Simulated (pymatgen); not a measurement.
# V₂NiP₂H₈O₁₄ with part of its V replaced by Ta

V₂NiP₂H₈O₁₄ in the tetragonal space group I4/m; a = 6.334 Å and c = 13.410 Å (computed by DFT). Kinematic patterns for Co Kα₁ radiation (1.7890 Å), with 5 %, 30 % and 50 % of the V atoms replaced at random by Ta. Each pattern is scaled to its strongest line.

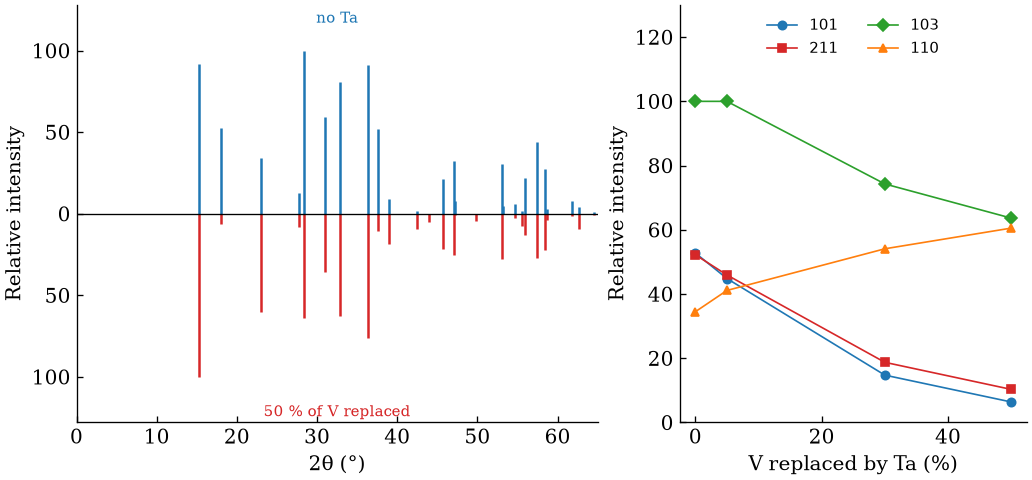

(101) at 17.97° changes most, from 53 % of the strongest line to 6 %. Ta has 73 electrons, V 23, so the site scatters X-rays more strongly, and lines in which it adds to or cancels the other atoms grow or fade. The cell was kept fixed, so the lines stay where they are; in a real solid solution the lattice constants would change too and shift them. Whether V₂NiP₂H₈O₁₄ takes this structure at room conditions isn't tested here.

What the underlying runs cost (pymatgen, X-ray powder pattern, V2NiP2H8O14): 4 runs, 1.3 to 1.4 s each, on 1 thread of Arm Neoverse V2, shared host.
